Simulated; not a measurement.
# Quasiparticle gap of SnS2 (layers cut from the bulk crystal)

How far does one-shot GW move the PBE gap of SnS2 (layers cut from the bulk crystal)?

Calculated with an electronic-structure code; PBE, then G0W0 on it, plane waves, PAW.

### Step 1. The structure

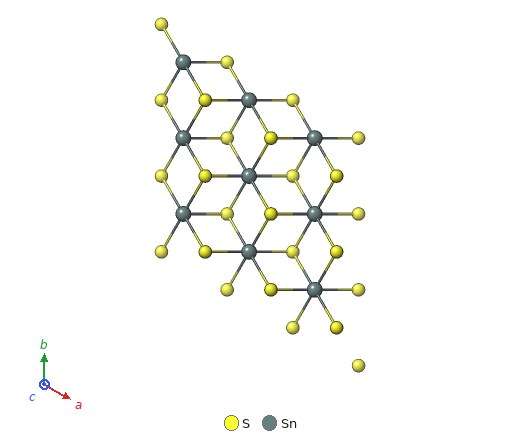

Start, viewed from above; sulfur yellow, tin teal. 3×3×1 cells are drawn. Bonds to atoms that aren't drawn are left out. Some periodic images of atoms are drawn too.

The cell holds 3 atoms: 2 S and 1 Sn. Its edges and angles: a = 3.676 Å, b = 3.676 Å, c = 33.000 Å, α = 90.0°, β = 90.0°, γ = 120.0°. It derives from SnS2. Vacuum lies along c.

The start is a generated structure, not a measured one. At the settings of the band run the largest force is still 0.07 eV/Å. The Coulomb interaction is cut off across the vacuum.

### Step 2. Relaxing the structure

A relaxation at this level of theory: leftover forces would pass straight into the levels.

This step: DFT, PBE-D3(BJ), plane waves, PAW; PAW set soft_1.

input.yaml

```yaml
crystal:
  lattice:
    - [3.6758468805, 0.0, 0.0]
    - [-1.8379234403, 3.1833767789, 0.0]
    - [0.0, 0.0, 33.0]
  atoms:
    - { symbol: S, position: [0.0, 0.0, 0.4557262982] }
    - { symbol: Sn, position: [0.33333333, 0.66666666, 0.5000052775] }
    - { symbol: S, position: [0.66666667, 0.33333334, 0.5442737018] }
  periodic: [true, true, false]
kpoints:
  mp_grid: { grid: [6, 6, 1] }
hamiltonian:
  xc: pbe
  dispersion: d3bj
  pseudopotentials: { kind: paw, paw: { folder: soft_1 } }
scf:
  occupations: { method: fermi_dirac, width: 0.02 }
relax:
  f_tol: 0.01
  max_steps: 100
  cell: {}
```

Command:

```bash
$ dft run input.yaml --threads 4 --pin off --max-ram 17510MiB --backend cpu --events-out ev --progress --plain --runs-dir out
```

Numbers of over 12 decimals in the logs are rounded to 6 here.

Output:

```text
Warning: the atoms were moved onto the symmetric positions of the space group found under crystal.symmetry.tolerance 1.0e-5 (fractional; no operation is sought that the atoms, as they stand in a round, miss by more than twice it, and no atom is moved by as much as it), and the run uses the moved positions. Before a round's move an operation carried an atom to 2.32e-4 Å from where it should land, the largest such dist [...]
Engine: dft, aarch64-unknown-linux-gnu
Pseudopotentials: kind: paw
Pseudopotential: S, paw, valence charge 6, recommended cutoff 420 eV (normal), soft_1/S.paw
Pseudopotential: Sn, paw, valence charge 14, recommended cutoff 420 eV (normal), soft_1/Sn.paw
Functional definition: PBE
  parameter kappa = 0.804
  parameter beta = 0.066725
  exchange = pbe_x(kappa = kappa, mu = beta*pi^2/3)
  correlation = pbe_c(beta = beta)
Crystal: 3 atoms, lattice volume = 386.153 Å³
Basis set: ecut = 420 eV, 7539 PW (Γ), exchange–correlation on 50×50×450 points (8 copies of the dense FFT grid, shifted against one another)
Bands: 17, of which v1, the nominal top of the filled ones, is band 13 counted from 1 (12 counted from 0)
Symmetry: 12 space group operations
Space group: P-3m1 (ITA 164), of the structure as read, at distance tolerance 7.3e-5 Å
k-points: 7 of 36
Non-local potential: S, projectors of the file, l = 0: 2, l = 1: 2, l = 2: 1
Non-local potential: Sn, projectors of the file, l = 0: 2, l = 1: 2, l = 2: 2, l = 3: 1
PAW form: soft (Blöchl's): semilocal exchange-correlation on the pseudo side does not see the compensation charge
PAW one-centre angular grid: S, 110 points (default); XC on 64 Gauss nodes
PAW one-centre angular grid: Sn, 590 points (default); XC on 64 Gauss nodes
Initial density: superposition of atomic densities (neutral atoms: chi_scale 0, normalization atom)
Initial wavefunctions: pseudopotential atomic-orbital guess
Functional: x = pbe(κ = 0.804, μ = 0.219515), c = pbe(β = 0.066725)
SCF iter   1: F=—  HF=-7830.767890 eV  |F-HF|=—  |Δ(HF+E_count)|=         —  Δρ=1.73e-2  dr2=1.82e0  ethr=3.10e-3  ⟨swp⟩=17.6  Hψ=1339  notcnv=0
preconditioner: auto → Resta (q_TF=auto, 1.740 Å⁻¹)  ε∞=1.4  [insulator: Δε(μ)=2.129 eV  Ē_g=15.659 eV  σ=0.020 eV  W_gap=1.00  n_scr=18 (ndim 8)  ℏωp=9.6 eV  f_vac=0.787  D(μ)=0.00/eV (n_scr^D=0)  ε∞_Penn≈1.4  vacuum switching on, ρ_ref=1.8e-2 e/Å³]
SCF iter   2: F=—  HF=-7830.267771 eV  |F-HF|=—  |Δ(HF+E_count)|=   5.00e-1  Δρ=7.30e-3  dr2=2.11e-1  ethr=3.10e-3  ⟨swp⟩=5.0  Hψ=391  notcnv=0
SCF iter   3: F=—  HF=-7830.235434 eV  |F-HF|=—  |Δ(HF+E_count)|=   3.23e-2  Δρ=3.59e-3  dr2=3.93e-2  ethr=8.11e-4  ⟨swp⟩=4.6  Hψ=281  notcnv=0
SCF iter   4: F=—  HF=-7830.234307 eV  |F-HF|=—  |Δ(HF+E_count)|=   1.13e-3  Δρ=1.41e-3  dr2=6.44e-3  ethr=1.51e-4  ⟨swp⟩=3.6  Hψ=263  notcnv=0
SCF iter   5: F=—  HF=-7830.234040 eV  |F-HF|=—  |Δ(HF+E_count)|=   2.67e-4  Δρ=2.62e-4  dr2=2.19e-4  ethr=2.48e-5  ⟨swp⟩=3.6  Hψ=257  notcnv=0
SCF iter   6: F=—  HF=-7830.234135 eV  |F-HF|=—  |Δ(HF+E_count)|=   9.49e-5  Δρ=5.74e-5  dr2=1.04e-5  ethr=8.44e-7  ⟨swp⟩=3.3  Hψ=264  notcnv=0
SCF iter   7: F=—  HF=-7830.234077 eV  |F-HF|=—  |Δ(HF+E_count)|=   5.80e-5  Δρ=3.60e-5  dr2=4.51e-6  ethr=3.98e-8  ⟨swp⟩=3.1  Hψ=275  notcnv=0
SCF iter   8: F=—  HF=-7830.234075 eV  |F-HF|=—  |Δ(HF+E_count)|=   2.15e-6  Δρ=1.81e-5  dr2=1.14e-6  ethr=1.74e-8  ⟨swp⟩=2.0  Hψ=187  notcnv=0
SCF iter   9: F=-7830.234074 eV  HF=-7830.234074 eV  |F-HF|=7.64e-8  |Δ(HF+E_count)|=   6.32e-7  Δρ=4.62e-6  dr2=6.06e-8  ethr=3.85e-10  ⟨swp⟩=6.3  Hψ=731  notcnv=0
SCF 1 converged in 9 iterations: F = -7830.234074 eV  dr2 = 6.06e-8
  greatest PAW one-centre occupation: 0.993 electrons in one spin orbital (limit 2), on the Sn atom at site 1 (counted from 0), in its partial waves of l = 2
relax step   1: F+E_penalty+E_count = -7830.23407415 eV  Δ(F+E_penalty+E_count) = +0.000e0 eV  max|allowed force component| = 2.017e-1 eV/Å  Δτ_max = 0.0000 Å  P = +0.127 N/m  Ω = 386.153 Å³  fix = [c, alpha, beta]  reactions: c +0.000 N/m  (9 SCF iters, dr2 threshold 1.00e-7 eV, accepted)
[...]
relax step   2: F+E_penalty+E_count = -7830.22936197 eV  Δ(F+E_penalty+E_count) = +4.712e-3 eV  max|allowed force component| = 2.995e-1 eV/Å  Δτ_max = 0.0536 Å  P = -0.243 N/m  Ω = 382.007 Å³  energy of the carried Pulay correction = +5.805e-5 eV  fix = [c, alpha, beta]  (6 SCF iters, dr2 threshold 3.00e-7 eV, rejected (line search))
[...]
relax step   3: F+E_penalty+E_count = -7830.23829445 eV  Δ(F+E_penalty+E_count) = -4.220e-3 eV  max|allowed force component| = 1.892e-3 eV/Å  Δτ_max = 0.0218 Å  P = -0.030 N/m  Ω = 384.378 Å³  energy of the carried Pulay correction = +2.478e-5 eV  fix = [c, alpha, beta]  reactions: c -0.000 N/m  (9 SCF iters, accepted)
[...]
relax step   4: F+E_penalty+E_count = -7830.23826988 eV  Δ(F+E_penalty+E_count) = +2.457e-5 eV  max|allowed force component| = 1.890e-3 eV/Å  Δτ_max = 0.0000 Å  P = -0.031 N/m  Ω = 384.378 Å³  fix = [c, alpha, beta]  reactions: c -0.000 N/m  stress off target by 3.06e-2 N/m on what of the cell is left free  SCF on the basis re-selected at this cell (its energy is not comparable with the rows above)  (7 SCF iters)
basis re-selected at this cell: Δ(F+E_penalty+E_count) = +2.457e-5 eV, ΔP = -0.000 N/m vs the last step (what re-selecting the basis moved, of the pressure what is left beyond the Pulay correction that the steps carried, after the strain that the cell walked since its last selection, with what the two solves' SCF thresholds leave and, on support functions, any second-order correction that the steps lacked; it is no m [...]
SCF converged after 7 iterations
Free energy (F): -7830.238270 eV
Harris-Foulkes:  -7830.238270 eV  (|F-HF|=4.82e-11)
Internal energy: -7830.238270 eV  (E = F + TS)
E sigma→0 (E₀):  -7830.238270 eV
Fermi energy:    -5.976830 eV
--- Per-component energies (eV) ---
  E_band       = -458.775864
  E_kinetic    = 378.593530
  E_local      = -37767.661806  (includes V_loc(G=0)·N_el)
  E_nonlocal   = 214.305718
  E_hartree    = 18653.120509
  E_xc         = -302.097343
  E_vxc        = -243.751757  (∫ρ·V_xc dr)
  E_paw        = -5589.120283  (= ΣΔE_a)
  E_vpaw       = -346.502660  (= ΣTr[D̂ρ^β])
  E_aug_tail   = 0.000294  (compensation charges beyond the density's cutoff)
  E_ewald      = 16583.315829
  E_disp       = -0.694719  (pairwise vdW)
  E_smearing   = -0.000000  (= −TS)
  E_closure    = 0.000000  (closes the sum)
  Σ components = -7830.238270   (vs F -7830.238270, Δ=0.00e0)
--- Forces (eV/Å), atoms counted from 1 ---
  atom   1  S     -0.00000000    -0.00000000     0.00188992
  atom   2  Sn     0.00000000    -0.00000000     0.00000000
  atom   3  S      0.00000000     0.00000000    -0.00188992
  max |Σ_I F_I| component: 9.25e-18 eV/Å
--- 2D stress c σ (N/m, compression-positive) ---
       -0.030634       0.000000      -0.000000
        0.000000      -0.030634       0.000000
       -0.000000       0.000000      -0.000000
  P = ½ c Tr σ = -0.0306 N/m
--- Relaxed structure (3 steps of the walk, 2 accepted, 1 SCFs on fresh bases) ---
  F+E_penalty+E_count = -7830.23826988 eV   max|allowed force component| = 1.890e-3 eV/Å   (the final SCF, on the basis selected at the relaxed cell)
  cell:  # Å, volume = 384.3776 Å³
    - [3.667387, 2.8801104798064224e-11, 0]
    - [-1.833693, 3.176050, 0]
    - [0, 0, 33.0]
  atoms:
    - { symbol: S, position: [-3.799659040080104e-19, 0, 0.455066] }
    - { symbol: Sn, position: [0.333333, 0.666667, 0.500000] }
    - { symbol: S, position: [0.666667, 0.333333, 0.544934] }
```

It took 5.6 s on 4 threads of Arm Neoverse V1, shared host; peak memory 0.59 GiB.

The steps of the relaxation:

```tsv
step	energy less that of the first step (eV)	largest force component (eV/Å)	volume (Å³)
1	0.0000	0.2017	386.15
2	0.0047	0.2995	382.01
3	-0.0042	0.0019	384.38
4*	-0.0042	0.0019	384.38
```

Relaxation steps marked * repeat the geometry before them on a plane-wave basis chosen anew for their cell, so energy and pressure can jump there. Relaxation step 2 was tried and not accepted.

The run keeps the 12 symmetry operations that it works with, so distortions that break them were not tested.

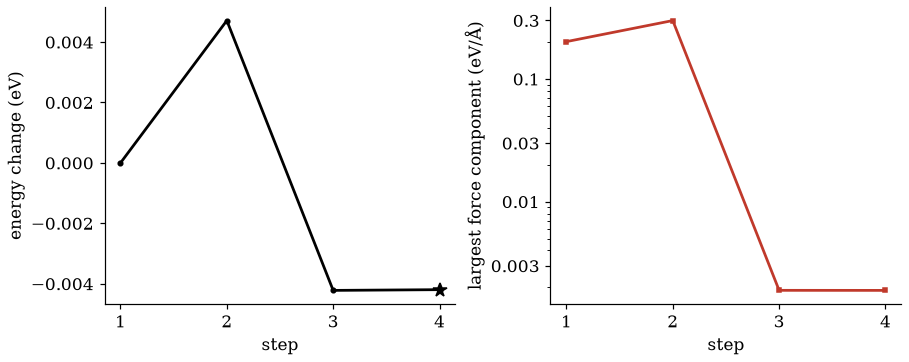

Energy and largest force along the relaxation. Stars mark steps on a basis chosen anew.

```tsv
cell as run	before	after	change
a (Å)	3.676	3.667	-0.2 %
b (Å)	3.676	3.667	-0.2 %
```

The atoms that moved most (Å, along periodic axes as changes of fractional coordinates times the final cell, across vacuum about the mean position):

```tsv
atom	dx	dy	dz	length
S3	0.000	0.000	0.022	0.022
S1	0.000	0.000	-0.022	0.022
```

The relaxed structure:

```xyz
3
Lattice="3.6674 0.0000 0.0000 -1.8337 3.1761 0.0000 0.0000 0.0000 33.0000" Properties=species:S:1:pos:R:3
S     0.0000    0.0000   15.0172
Sn    0.0000    2.1174   16.5000
S     1.8337    1.0587   17.9828
```

### Step 3. Bands along the symmetry lines

The cheap functional maps the bands first; the places of the edges decide which points the dearer methods must see.

This step: DFT, PBE, plane waves, PAW; PAW set soft_1.

The cell differs from the one that the last finished run ended in (c 33.000 → 29.100 Å).

input.yaml

```yaml
crystal:
  lattice:
    - [3.6673868508, 0.0, 0.0]
    - [-1.8336934254, 3.1760501783, 0.0]
    - [0.0, 0.0, 29.1]
  atoms:
    - { symbol: S, position: [0.0, 0.0, 0.4490439203] }
    - { symbol: Sn, position: [0.3333333333, 0.6666666667, 0.5] }
    - { symbol: S, position: [0.6666666667, 0.3333333333, 0.5509560797] }
  periodic: [true, true, false]
kpoints:
  mp_grid: { grid: [6, 6, 1] }
  band_path:
    path:
      - [0, 0, 0]
      - [0.5, 0, 0]
      - [0.3333333333333, 0.3333333333333, 0]
      - [0, 0, 0]
    npoints: 10
hamiltonian:
  xc: pbe
  pseudopotentials: { kind: paw, paw: { folder: soft_1 } }
scf:
  occupations: { method: fermi_dirac, width: 0.02 }
  n_extra_bands: 5
output:
  eigenvalues: true
  forces: true
  stress: true
  write_density: true
  write_potential: true
  elf: true
  volumetric_format: npy
```

Output:

```text
[...]
Crystal: 3 atoms, lattice volume = 338.951 Å³
Basis set: ecut = 420 eV, 6577 PW (Γ), exchange–correlation on 50×50×400 points (8 copies of the dense FFT grid, shifted against one another)
Bands: 18, of which v1, the nominal top of the filled ones, is band 13 counted from 1 (12 counted from 0)
Symmetry: 12 space group operations
[...]
k-points: 7 of 36
[...]
SCF iter   1: F=—  HF=-7830.067916 eV  |F-HF|=—  |Δ(HF+E_count)|=         —  Δρ=1.83e-2  dr2=1.80e0  ethr=3.10e-3  ⟨swp⟩=16.6  Hψ=1340  notcnv=0
[...]
SCF iter   9: F=-7829.543552 eV  HF=-7829.543552 eV  |F-HF|=5.66e-8  |Δ(HF+E_count)|=   6.66e-7  Δρ=4.11e-6  dr2=4.23e-8  ethr=3.85e-10  ⟨swp⟩=25.6  Hψ=1555  notcnv=0
SCF 1 converged in 9 iterations: F = -7829.543552 eV  dr2 = 4.23e-8
[...]
NSCF: frozen V_eff on 31 k-points
SCF converged after 9 iterations
Free energy (F): -7829.543552 eV
[...]
Internal energy: -7829.543552 eV  (E = F + TS)
E sigma→0 (E₀):  -7829.543552 eV
Fermi energy:    -5.976818 eV
[...]
--- Forces (eV/Å), atoms counted from 1 ---
  atom   1  S     -0.00000000    -0.00000000    -0.07258243
  atom   2  Sn     0.00000000     0.00000000     0.00000000
  atom   3  S      0.00000000     0.00000000     0.07258243
  max |Σ_I F_I| component: 1.85e-17 eV/Å
--- 2D stress c σ (N/m, compression-positive) ---
        1.000147       0.000000       0.000000
        0.000000       1.000147       0.000000
        0.000000       0.000000       0.000000
  P = ½ c Tr σ = 1.0001 N/m
--- Band table (eV; the first three rows and the last of 7) ---
  k-point 0: bands = [... 9 lower, -7.2362, -7.2362, -6.8593, -6.8593, -4.3454, -2.9139, -1.3097, -1.3097, ... 1 higher]
  k-point 1: bands = [... 9 lower, -7.8818, -7.8325, -7.4893, -6.7719, -3.8240, -2.0775, -1.1119 (-1.1119°), -0.7350, ... 1 higher]
  k-point 2: bands = [... 9 lower, -8.7770, -8.6648, -7.2877, -6.9272, -4.6850, -1.8252, -0.5615, -0.1601, ... 1 higher]
  k-point 6: bands = [... 9 lower, -10.2938, -9.8851, -7.4114, -7.4114, -4.1058, -0.6364, -0.6364, 0.7746, ... 1 higher]
  ° read free of the cell's end (the report's vacuum.weakly_bound_levels)
```

Wall time 2.6 s (4 threads); peak memory 0.57 GiB; 9.3 s of CPU time.

The column dr2 measures how far the density is from self-consistency, as an energy; F and HF (Harris–Foulkes) agree once it is small.

This step gave:

* filled bands: 13
* gap: 1.572 eV
* valence top at: k = (0.150, 0.000, 0.000)
* conduction bottom at: M
* least direct gap: 1.831 eV
* cell height: 29.10 Å
* thickness between outer atoms: 2.966 Å
* ionisation potential (top face): 6.767 eV
* electron affinity (top face): 5.196 eV

The gap is indirect, with the least direct gap 0.26 eV higher.

Electronic bands along the path, in eV, zero at the top of the highest nominally filled band:

```tsv
point	band 10	band 11	band 12	band 13	band 14	band 15	band 16	band 17
Γ	-0.47	-0.47	-0.09	-0.09	2.42	3.85	5.46	5.46
M	-2.21	-2.01	-0.51	-0.26	1.57	4.78	6.32	6.35
K	-3.53	-3.12	-0.64	-0.64	2.66	6.13	6.13	7.54
Γ	-0.47	-0.47	-0.09	-0.09	2.42	3.85	5.46	5.46
```

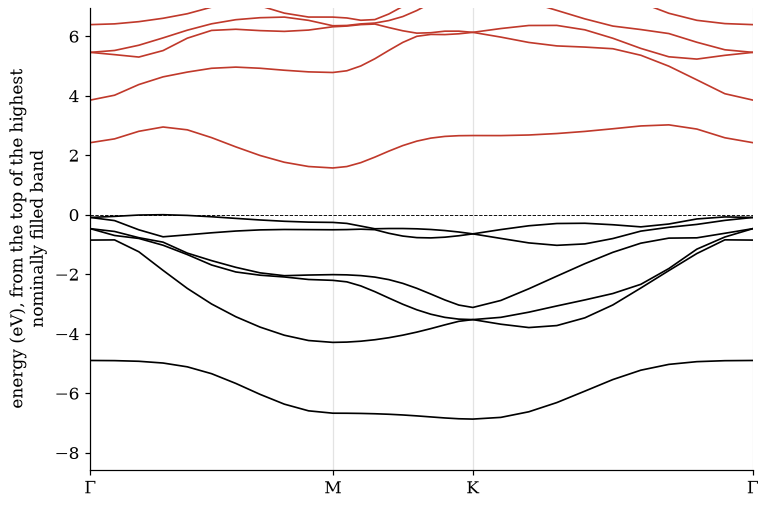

Electronic bands along the path; lines of filled and empty bands in two colours.

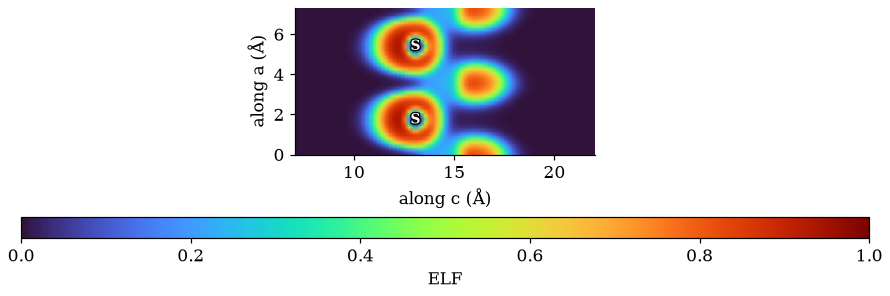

ELF in the ca plane at fractional y = 0.000, with atoms of S within 0.2 Å of it. It is the smooth field of the valence electrons, not physical close to the nuclei. The map starts off the cell's origin, so that atoms lie inside it. The far vacuum is left out of the map.

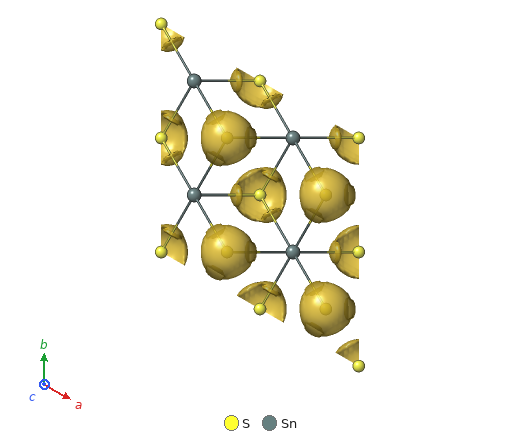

Surface of ELF = 0.85. 2×2×1 cells are drawn. Bonds to atoms that aren't drawn are left out.

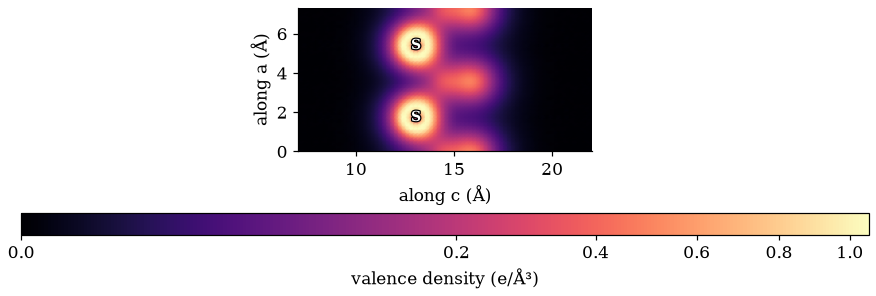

Valence density in the ca plane at fractional y = 0.000, with atoms of S within 0.2 Å of it. It is the smooth field of the valence electrons, not physical close to the nuclei. The map starts off the cell's origin, so that atoms lie inside it. The colour scale is stretched toward low values. The far vacuum is left out of the map.

(Part 1 of 2 ends here.)

[Paths, hosts, dates, memory and timing lines, banners, echoed tables and standing remarks are left out of the program output.]

[Logs are printed without paths, hosts, clocks, repeated set-up lines and the standing remarks that a program may print on its own settings, such as how far it seeks lower states.]

[Runs of the session that timed out or met a known fault of the program may be left out.]

[Cells called generated may have been cut or substituted from an entry of the Crystallography Open Database or the Materials Project.]

[Hosts, paths, dates, database ids (printed as entryN), source tags and the programs' standing remarks are cut or masked in the printed files.]
